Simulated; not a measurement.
# Charge state −1 of Na_i (8-fold void) in NaCl (Fm-3m), part 2 of 2

Wanted: the geometry of Na_i (8-fold void) at charge −1 in NaCl (Fm-3m), and the states that it brings. We take a cell of 54 host atoms with 1 Na put in.

Plane-wave PAW DFT, PBEsol and r2SCAN; relaxation and single points of a defect supercell at fixed charge in a uniform background.

So far: The starting structure; Relaxing the atoms, PBEsol.

### Step 3. Single point

Level of this step: plane-wave PAW DFT, PBEsol; single point of a charged defect supercell on the structure relaxed with PBEsol; PAW set soft_1.

Defect states can disperse in a cell of this size, so the energy is taken again at a 2×2×2 shifted mesh, on the relaxed structure. This run also reports how far each state near the gap is spread.

The sampling is now a 2×2×2 shifted mesh.

The input, qm1.point/input.yaml:

```yaml
crystal:
  checkpoint: "../qm1.relax.run"
  host: checkpoint
total_charge: -1
basis:
  ecutwfc: 420
  xc_grid: 2
hamiltonian:
  xc: pbesol
  pseudopotentials: { kind: paw, paw: { folder: soft_1 }, xc_functional: pbe }
kpoints:
  mp_grid: { grid: [2, 2, 2], shift: [0.5, 0.5, 0.5] }
scf:
  occupations: { method: fermi_dirac, width: 0.01 }
  max_iter: 80
output:
  forces: true
  eigenvalues: true
  charged_corrections:
    epsilon: 2.56
    static_epsilon: 6.02
    defect_position: [0.25, 0.25, 0.916667]
  eigenstates: { localisation: true }
  populations: true
  band_densities: [{ bands: [v1, v1] }, { bands: [c1, c1] }]
  write_density: true
  write_potential: true
  volumetric_format: npy
  elf: true
checkpoint:
  read: "../qm1.relax.run"
  write: "../qm1.point.run"
  compress: false
  write_wavefunctions: false
  write_every: 100000
```

Started as:

```sh
> dft run input.yaml --threads 4 --pin off --max-ram 7536MiB --backend cpu --events-out ev --progress --plain --runs-dir out
```

Numbers of over 12 decimals in the logs are rounded to 6 here.

Output:

```text
[...]
crystal.checkpoint: the structure is that of <dir>, a `relax` run, at its step 5: its result, under pbesol at a charge of -1 e; 55 atoms read, 0 with a starting moment; crystal.structure_sha256 for this input is
[...]
Crystal: 55 atoms, lattice volume = 1186.628 Å³
Basis set: ecut = 420 eV, 23289 PW (Γ), exchange–correlation on 160×160×160 points (8 copies of the dense FFT grid, shifted against one another)
Bands: 276, of which v1, the nominal top of the filled ones, is band 221 counted from 1 (220 counted from 0)
Symmetry: 1 space group operations
[...]
k-points: 4 of 8 (time reversal used)
[...]
Stability of the state it starts from, as read at its close in the unpolarized treatment: not read negative (Ritz values of 1 − χ₀K, real part plus size of imaginary part, from 1.0 to 1.4, by its mixing steps under no symmetry)
[...]
iter 1 solved again at ethr=7.89e-6 eV; its pass at ethr=3.10e-3 eV (dr2=3.49e-2 eV) is discarded
[...]
SCF iter   7: F=-70054.087062 eV  HF=-70054.087062 eV  |F-HF|=7.77e-9  |Δ(HF+E_count)|=   8.89e-8  Δρ=1.23e-6  dr2=1.57e-8  ethr=2.26e-11  ⟨swp⟩=17.5  Hψ=10434  notcnv=0
SCF 1 converged in 7 iterations: F = -70054.087062 eV  dr2 = 1.57e-8
[...]
SCF converged after 7 iterations
Free energy (F): -70054.087062 eV
[...]
Internal energy: -70054.087062 eV  (E = F + TS)
E sigma→0 (E₀):  -70054.087062 eV
Fermi energy:    7.116535 eV
[...]
--- Forces (eV/Å), atoms counted from 1 ---
  atom   1  Na     0.00064115     0.00037730     0.02891044
  atom   2  Cl     0.05153404     0.05127153    -0.06073150
  [... 3 atoms left out ...]
  atom   6  Cl    -0.05153511    -0.05117327    -0.05160344
  atom   7  Na    -0.02196188     0.01416774     0.01412892
  [... 1 atom left out ...]
  atom   9  Na    -0.02495377     0.00298278     0.01295329
  [... 2 atoms left out ...]
  atom  12  Cl     0.05165158    -0.05968128     0.05138463
  [... 6 atoms left out ...]
  atom  19  Na     0.01390863    -0.02205834     0.01401358
  [... 4 atoms left out ...]
  atom  24  Cl    -0.06025768     0.05108699     0.05156755
  atom  25  Na    -0.00929269    -0.00925237    -0.00909948
  [... 3 atoms left out ...]
  atom  29  Na     0.01398877     0.01399808    -0.02193613
  [... 25 atoms left out ...]
  atom  55  Na     0.00460017     0.00476666     0.00430712
  max |Σ_I F_I| component: 4.42e-7 eV/Å
--- Charged-cell corrections in eV (Makov–Payne, q = -1.000 e, ε = 2.560 of the electrons, 6.020 with the ions) ---
[...]
E_corr1          = +0.767273  (monopole, q²α_M/2εL)
  F Makov-Payne    = n/a  (the rows are of the electrons' constant alone; dft place-levels tells what screens the charge)
[...]
--- Band table (eV) ---
[...]
[... further k-points left out ...]
--- Löwdin populations: 55 sites ---
  site symbol       q [e]
     0     Na      8.3590
     1     Cl      7.6572
  [... 3 atoms left out ...]
     5     Cl      7.6569
     6     Na      8.3889
  [... 1 atom left out ...]
     8     Na      8.3575
  [... 2 atoms left out ...]
    11     Cl      7.6572
  [... 6 atoms left out ...]
    18     Na      8.3887
  [... 4 atoms left out ...]
    23     Cl      7.6572
    24     Na      8.3915
  [... 3 atoms left out ...]
    28     Na      8.3890
  [... 25 atoms left out ...]
    54     Na      8.4547
  spilling = 0.002510 (of n_electrons = 442.000000)
--- Band densities, each state counted as filled ---
  window                                       electrons  max residual (eV)  cut levels
  bands: [v1, v1]                               2.000000             3.0e-9           0
  bands: [c1, c1]                               2.000000             1.6e-4           0
```

It took 80 s on 4 threads of Arm Neoverse V2, shared host; peak memory 5.1 GiB.

Reading the cycles: dr2 is the Hartree energy of the density residual (eV), the measure of convergence; HF is the Harris–Foulkes estimate of the energy, which meets the free energy F at convergence.

Under PBEsol at a 2×2×2 shifted mesh the largest force component on this structure is 0.06 eV/Å.

From eigenstates.tsv, first k-point; energies on the run's zero. The participation number counts the atoms that a state is spread over, of 55; bands count from 0.

| spin | band | energy (eV) | occupation | participation | largest share on | share |
| --- | --- | --- | --- | --- | --- | --- |
| both | 215 | 1.049 | 2.00 | 23.4 | Cl40 | 0.07 |
| both | 216 | 1.095 | 2.00 | 23.7 | Cl16 | 0.08 |
| both | 217 | 1.095 | 2.00 | 23.7 | Cl54 | 0.08 |
| both | 218 | 1.212 | 2.00 | 25.9 | Cl18 | 0.07 |
| both | 219 | 1.212 | 2.00 | 25.9 | Cl42 | 0.07 |
| both | 220 | 6.365 | 2.00 | 51.3 | Na29 | 0.03 |
| both | 221 | 7.573 | 0.00 | 45.2 | Na25 | 0.05 |
| both | 222 | 7.978 | 0.00 | 42.6 | Na55 | 0.06 |
| both | 223 | 8.063 | 0.00 | 32.8 | Na29 | 0.09 |
| both | 224 | 8.064 | 0.00 | 32.9 | Na19 | 0.10 |
| both | 225 | 8.190 | 0.00 | 45.9 | Na25 | 0.06 |

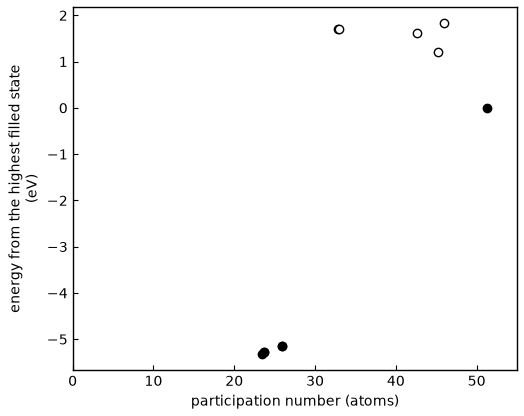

States next to the filling edge at the first k-point: energy against spread. Filled marks are occupied, open marks empty.

Under PBEsol at the first k-point of a 2×2×2 shifted mesh, the highest filled state is spread over 51 of 55 atoms, and the lowest empty one, 1.21 eV above it, is spread over 45 of 55 atoms.

Valence electrons by atom (Löwdin), nearest atoms first, with the excess over far atoms of the same element, which can also hold differences between inequivalent host sites (the log counts sites from 0):

| atom | distance from the centre (Å) | electrons | excess |
| --- | --- | --- | --- |
| Na55 | 0.01 | 8.455 | 0.104 |
| Cl2 | 2.52 | 7.657 | 0.000 |
| Cl12 | 2.53 | 7.657 | 0.000 |
| Cl24 | 2.53 | 7.657 | 0.000 |
| Cl6 | 2.54 | 7.657 | 0.000 |
| Na25 | 2.84 | 8.392 | 0.041 |
| Na7 | 2.86 | 8.389 | 0.038 |
| Na19 | 2.86 | 8.389 | 0.038 |

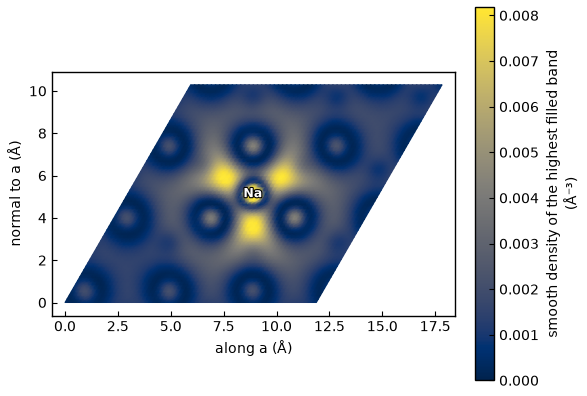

Smooth density of the highest filled band in the ac plane at fractional y = 0.250, through the centre, with atoms of Na within 0.45 Å of it.

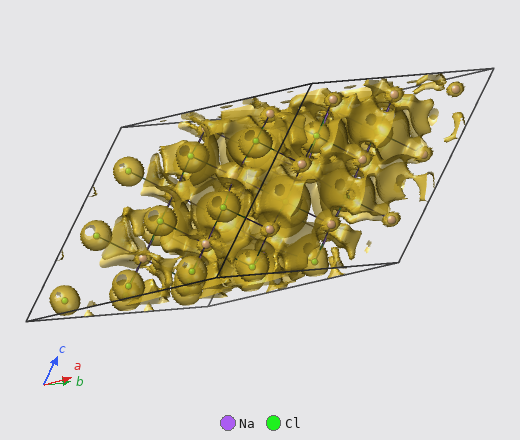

Surface of smooth density of the highest filled band = 0.0015 Å⁻³, which holds about 70 % of the integral of its size. Bonds to atoms that aren't drawn are left out.

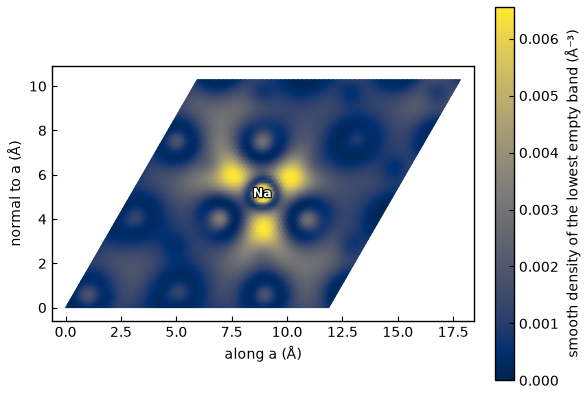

Smooth density of the lowest empty band in the ac plane at fractional y = 0.250, through the centre, with atoms of Na within 0.45 Å of it.

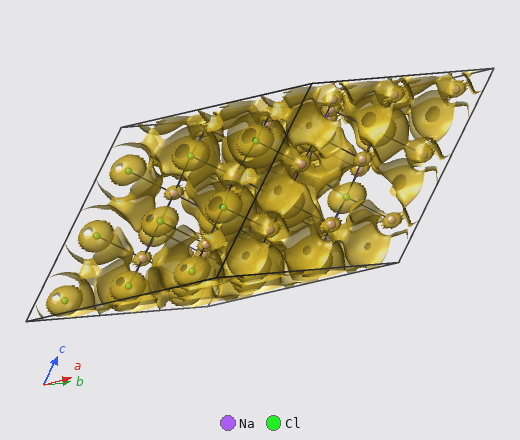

Surface of smooth density of the lowest empty band = 0.0015 Å⁻³, which holds about 70 % of the integral of its size. Bonds to atoms that aren't drawn are left out.

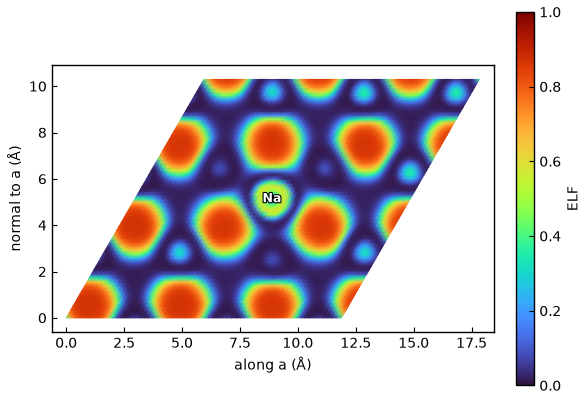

ELF in the ac plane at fractional y = 0.250, through the centre, with atoms of Na within 0.45 Å of it. It is the smooth field of the valence electrons, not physical close to the nuclei.

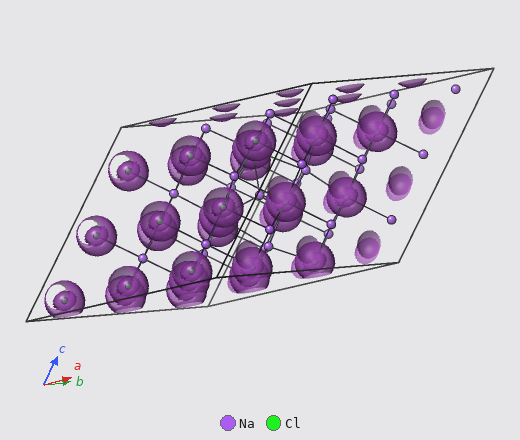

Surface of ELF = 0.8. Bonds to atoms that aren't drawn are left out.

### Step 4. Single point on the relaxed structure, r2SCAN

r2SCAN on the same structure is run to see how far the result rests on the functional, though not on the errors that semilocal functionals share; the sampling changes too, to one point at (¼, ¼, ¼), so differences hold both changes.

The sampling is now one point at (¼, ¼, ¼).

The input, qm1.r2scan/input.yaml:

```yaml
crystal:
  checkpoint: "../qm1.relax.run"
  host: checkpoint
total_charge: -1
basis:
  ecutwfc: 500
  xc_grid: 2
hamiltonian:
  xc: r2scan
  pseudopotentials: { kind: paw, paw: { folder: soft_1 } }
kpoints:
  mp_grid: { grid: [1, 1, 1], shift: [0.25, 0.25, 0.25] }
scf:
  occupations: { method: fermi_dirac, width: 0.01 }
  max_iter: 80
output:
  forces: true
  eigenvalues: true
  charged_corrections:
    epsilon: 2.56
    static_epsilon: 6.02
    defect_position: [0.25, 0.25, 0.916667]
checkpoint:
  write: "../qm1.r2scan.run"
  compress: false
  write_wavefunctions: false
  write_every: 100000
```

Output:

```text
[...]
Crystal: 55 atoms, lattice volume = 1186.628 Å³
Basis set: ecut = 500 eV, 30155 PW (Γ), exchange–correlation on 180×180×180 points (8 copies of the dense FFT grid, shifted against one another)
Bands: 276, of which v1, the nominal top of the filled ones, is band 221 counted from 1 (220 counted from 0)
Symmetry: 1 space group operations
[...]
k-points: 1
[...]
SCF iter   1: F=—  HF=-71063.089162 eV  |F-HF|=—  |Δ(HF+E_count)|=         —  Δρ=7.50e-2  dr2=5.39e1  dr2_τ=1.65e-1  ethr=3.10e-3  ⟨swp⟩=6.0  Hψ=1017  notcnv=0  defer=37
[...]
SCF iter   3: F=—  HF=-71039.450232 eV  |F-HF|=—  |Δ(HF+E_count)|=    3.24e0  Δρ=6.87e-3  dr2=7.14e-1  dr2_τ=1.02e-2  ethr=2.07e-3  ⟨swp⟩=3.0  Hψ=504  notcnv=0  defer=27
[...]
E sigma→0 (E₀):  -71039.402243 eV
Fermi energy:    7.534998 eV
[...]
--- Forces (eV/Å), atoms counted from 1 ---
  atom   1  Na    -0.00068170    -0.00089421     0.00409071
  atom   2  Cl     0.00422211     0.00378616    -0.00372552
  [... 3 atoms left out ...]
  atom   6  Cl    -0.00398811    -0.00362869    -0.00355342
  atom   7  Na    -0.01508956     0.01515250     0.01516282
  [... 1 atom left out ...]
  atom   9  Na    -0.00461376    -0.00108687    -0.00003757
  [... 2 atoms left out ...]
  atom  12  Cl     0.00394915    -0.00284396     0.00435029
  [... 6 atoms left out ...]
  atom  19  Na     0.01487200    -0.01510406     0.01505128
  [... 4 atoms left out ...]
  atom  24  Cl    -0.00355997     0.00335745     0.00470542
  atom  25  Na    -0.01626366    -0.01610941    -0.01591626
  [... 3 atoms left out ...]
  atom  29  Na     0.01493165     0.01493148    -0.01491477
  [... 25 atoms left out ...]
  atom  55  Na    -0.00215068    -0.00187724    -0.00317667
  max |Σ_I F_I| component: 3.14e-2 eV/Å
[...]
E_corr1          = +0.767273  (monopole, q²α_M/2εL)
[...]
--- Band table (eV) ---
[...]
[key lines of the parts left out:]
SCF converged after 8 iterations
Free energy (F): -71039.402243 eV
```

The job ended after 32 s (4 threads; peak memory 2.7 GiB).

Under r2SCAN at one point at (¼, ¼, ¼) the largest force component on this structure is 0.02 eV/Å. Filled and empty levels lie 1.18 eV apart, against 1.20 eV under PBEsol at the same k-points.

From the caveats of place-levels on the PBEsol run of this state at a 2×2×2 shifted mesh, each cut to its opening words:

- charge −1: how wide its charge is, is not read beside other atoms or cores, and a band state would take no correction
- charge −1: a band-filling correction moves a carrier to the host's band edge, which changes its energy by -0.787 eV
- charge −1: its displacements don't fall off away from the defect: farther atoms stand 0.037 Å off the host's places

### Step 5. What came out

| Item | Value |
| --- | --- |
| charge | −1 |
| total moment | none, the run has no spin polarisation |
| energy gained in the first finished relaxation of this state as set up | 1.33 eV, from the start as set up |
| largest displacement from the places given at the start (PBEsol) | 0.43 Å |
| neighbours of Na55 (PBEsol) | Cl 2.53, Cl 2.53, Cl 2.53, Cl 2.53, Na 2.85, Na 2.85, Na 2.86, Na 2.86 Å |
| highest filled state at the first k-point | spread over 51 of 55 atoms |
| lowest empty state at the first k-point | 1.21 eV above it, spread over 45 of 55 atoms |

In words: At charge −1 the cell relaxes by 1.33 eV from its start (a figure that depends in part on that start) in its first finished relaxation; after the last one (PBEsol) atoms stand up to 0.43 Å from the places given at the start; at the first k-point the highest filled state is spread over 51 of 55 atoms and the lowest empty one lies 1.21 eV above it. place-levels (PBEsol) holds charge −1 at 0 μB, and puts (0/−1) at 5.05 eV (with band filling) above the valence top, with a gap of 5.01 eV. The energy fell by 1.331 eV from the randomly displaced start; against the sites as typed, Na29 ends farthest off, by 0.43 Å, once the mean shift is taken out. Against a neutral run at the same places, place-levels reads the difference in charge as wide (3.16 Å where it is widest against the cell, wide from 1.68 Å); the carrier so read can be that of either run. Under PBEsol at a 2×2×2 shifted mesh, the place-levels run that reads this state adds a band-filling term of -0.79 eV, which it does where it finds carriers beyond a band edge of the host. Under r2SCAN at one point at (¼, ¼, ¼), the place-levels run that reads this state adds a band-filling term of -0.20 eV, which it does where it finds carriers beyond a band edge of the host. Keep in mind: PBEsol makes the gap too small and tends to spread out bound carriers.

[Logs are printed without paths, hosts, clocks, repeated set-up lines and the standing remarks that a program may print on its own settings, such as how far it seeks lower states.]

[Hosts, paths, dates, database ids (printed as entryN), source tags and the programs' standing remarks are cut or masked in the printed files.]

[A defect's name tells the site on which it was built; relaxed atoms can leave that site.]

[For some hosts the program warned that the k-mesh of the response run may be too coarse for force constants and the static dielectric constant; such warnings are not shown here.]
